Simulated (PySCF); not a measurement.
# H2O+ (SMILES [OH2+]): UCCSDT/6-31G(d) (spherical functions)

What is the vertical ionisation energy of H2O+ at UCCSDT/6-31G* (spherical functions)? The job is set up through a Python script.

The results are computed with PySCF 2.14.0.

4 further runs of the same task are left out: 4 set aside as unsound or not needed.

**Experimental background.**

Rovibronic levels of the Ã⁺ state were measured by PFI-ZEKE photoelectron spectroscopy on a supersonic beam of water in rare gas [1]. Relative to the ground level of the cation, and with linear-molecule bending labels, the term values include 12493.9 ± 1.1 cm⁻¹ for an N = 1 level of Π(060), 13408.8 ± 1.1 cm⁻¹ for the 0₀₀ level of Σ(070) and 14334.4 ± 1.1 cm⁻¹ for the 1₁₁ level of Π(080), F₁ component [1]. These three agree within 1 cm⁻¹ with earlier experimental values tabulated in the same paper [1]. A level at 9920.5 ± 1.1 cm⁻¹ is assigned tentatively to 1₀₁ of Σ(030), from the only line observed and by analogy with Σ(070) [1]. All four levels contain several quanta of bending, so none of them gives the separation of the two potential minima; the matching calculation is one of rovibronic levels with Renner–Teller coupling, not a difference of static energies.

The geometry was retrieved by laser-induced electron diffraction (FT-LIED) on isolated molecules in a 3.2 µm laser field [2]. At 3.4 V/Å, Gaussian fits to the Fourier spectrum give an O–H distance of 1.24 ± 0.08 Å and an H–H distance of 2.04 ± 0.08 Å, from which the H–O–H angle is 111 ± 7° [2]. At 2.5, 3.1 and 3.8 V/Å the O–H distances are 1.14, 1.21 and 1.35 Å, with angles of 115, 117 and 109° [2]. The retrieved bond length rises with field, though the steps between neighbouring fields are comparable with the uncertainty quoted at 3.4 V/Å; the angles differ by little more than the uncertainty quoted at 3.4 V/Å. These are structures of the field-dressed cation: the usual field-free bond length is about 1.0 Å, so a calculation without the field should give a distinctly shorter bond.

Sources

[1] "High-resolution photoelectron-spectroscopic investigation of the H$_2$O$^+$ cation in its ${\mathrm {\tilde A^+}}$ electronic state" (2017, arXiv:1705.00974)
[2] "Imaging an isolated water molecule using a single electron wave packet" (2019, arXiv:1906.06998)

The runs below aren't set against these values.

## 1. The structure to begin with

H2O+: 3 atoms, total charge +1, spin state doublet. SMILES: `[OH2+]`. The shape is that of a GFN2-xTB optimisation.

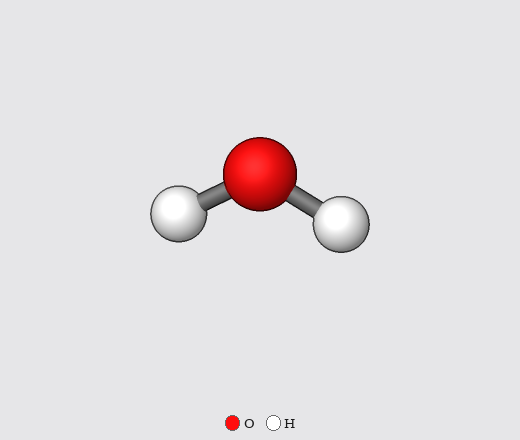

The structure, seen from a chosen angle (oxygen red, hydrogen white).

## 2. The energy at UCCSDT/6-31G(d) (spherical functions)

The input, input.py:

```python
from pyscf import gto, scf, cc

mol = gto.Mole()
mol.atom = '''
O       -0.257730       0.170410      -0.119700
H        0.490020       0.658280       0.340630
H       -0.232290      -0.828700      -0.220940
'''
mol.charge = 1
mol.verbose = 3
mol.spin = 1
mol.max_memory = 1860
mol.basis = '6-31g*'
mol.build()

myscf = scf.UHF(mol)
myscf.conv_tol = 1e-10
myscf.kernel()
if not myscf.converged:
    myscf = myscf.newton().run(myscf.mo_coeff, myscf.mo_occ)

mycc = cc.CCSDT(myscf, frozen=1)
mycc.kernel()
e_tot = mycc.e_tot
print('E = %.10f Eh' % e_tot)
```

On the command line:

```
OMP_NUM_THREADS=1 python input.py
```

Log:

```text
converged SCF energy = -75.6114336010259  <S^2> = 0.75761815  2S+1 = 2.0076037
_make_eris_incore_UCCSDT

WARN: A large `blksize_v_aaa` is being used, which may cause large memory consumption
      for storing contraction intermediates. If memory is sufficient, consider using
      `pyscf.cc.uccsdt_highm.UCCSDT` instead.

WARN: A large `blksize_v_aab` is being used, which may cause large memory consumption
      for storing contraction intermediates. If memory is sufficient, consider using
      `pyscf.cc.uccsdt_highm.UCCSDT` instead.

UCCSDT converged
E(UCCSDT) = -75.76746052946564   E_corr = -0.156026928439721
E_corr(same-spin) = -0.0313273077913179
E_corr(oppo-spin) = -0.124699620648403
E = -75.7674605295 Eh
```

It took 3.3 s on 1 thread of Intel Xeon Platinum 8259CL at 2.50GHz (Skylake/Cascade Lake), shared host; peak memory 0.12 GiB.

## 3. Singlet [H2O]2+, same level

The input, job.py:

```python
from pyscf import gto, cc

mol = gto.M(
    atom='''
O       -0.257730       0.170410      -0.119700
H        0.490020       0.658280       0.340630
H       -0.232290      -0.828700      -0.220940
''',
    basis='6-31g*',
    verbose=4,
    charge=2,
    max_memory=1860,
)

hf = mol.RHF()
hf.conv_tol = 1e-10
hf.kernel()
if not hf.converged:
    hf = hf.newton().run(hf.mo_coeff, hf.mo_occ)

mycc = cc.CCSDT(hf, frozen=1)
mycc.kernel()
e_final = mycc.e_tot
print(f'total energy: {e_final:.8f} hartree')
```

On the command line:

```
OMP_NUM_THREADS=1 python job.py
```

Log:

```text
PySCF version 2.14.0

[INPUT] num. atoms = 3
[INPUT] num. electrons = 8
[INPUT] charge = 2
[INPUT] spin (= nelec alpha-beta = 2S) = 0
[INPUT] symmetry False subgroup None
[INPUT] Mole.unit = angstrom
[INPUT] Symbol           X                Y                Z      unit          X                Y                Z       unit  Magmom
[INPUT]  1 O     -0.257730000000   0.170410000000  -0.119700000000 AA   -0.487039114084   0.322028228887  -0.226200217110 Bohr   0.0
[INPUT]  2 H      0.490020000000   0.658280000000   0.340630000000 AA    0.926003595559   1.243968913279   0.643697409811 Bohr   0.0
[INPUT]  3 H     -0.232290000000  -0.828700000000  -0.220940000000 AA   -0.438964481475  -1.566016039427  -0.417516089961 Bohr   0.0

nuclear repulsion = 8.73173348138307
number of shells = 10
number of NR pGTOs = 35
number of NR cGTOs = 18
basis = 6-31g*
ecp = {}

[... 35 lines left out ...]
converged SCF energy = -74.5963109167567
[... 16 lines left out ...]
WARN: A large `blksize` is being used, which may cause large memory consumption
[... 3 lines left out ...]
WARN: A large `blksize_oovv` is being used, which may cause large memory consumption
[... 3 lines left out ...]
WARN: A large `blksize_oooo` is being used, which may cause large memory consumption
[... 10 lines left out ...]
Init t2, MP2 energy = -74.706116702335  E_corr(MP2) -0.109805785579
[... 19 lines left out ...]
RCCSDT converged
[... 3 lines left out ...]
total energy: -74.73846851 hartree
```

It took 1.6 s on 1 thread of Intel Xeon Platinum 8259CL at 2.50GHz (Skylake/Cascade Lake), shared host; peak memory 0.12 GiB.

## 4. What came out

Level: UCCSDT/6-31G* (spherical functions), 1 core orbital frozen.

```
                                                                quantity         value
                                              doublet H2O+: total energy  -75.76746 Eh
doublet H2O+: HOMO energy (Hartree–Fock orbitals) (highest over α and β)     -27.28 eV
 doublet H2O+: LUMO energy (Hartree–Fock orbitals) (lowest over α and β)      -8.17 eV
                doublet H2O+: correlation energy (1 core orbital frozen)    -156.0 mEh
                         doublet H2O+: ⟨S²⟩ of the reference determinant         0.758
                                             doublet H2O+: T1 diagnostic         0.007
                                           singlet [H2O]2+: total energy  -74.73847 Eh
                    singlet [H2O]2+: HOMO energy (Hartree–Fock orbitals)     -43.52 eV
                    singlet [H2O]2+: LUMO energy (Hartree–Fock orbitals)     -25.26 eV
                  singlet [H2O]2+: HOMO–LUMO gap (Hartree–Fock orbitals)      18.26 eV
             singlet [H2O]2+: correlation energy (1 core orbital frozen)    -142.2 mEh
                                          singlet [H2O]2+: T1 diagnostic         0.007
                    vertical ionisation energy (to the singlet dication)     28.000 eV
```

**Reading.** Removing an electron at fixed nuclei costs 28.00 eV (646 kcal/mol). Only the singlet of the ionised species was computed; a triplet could lie lower.
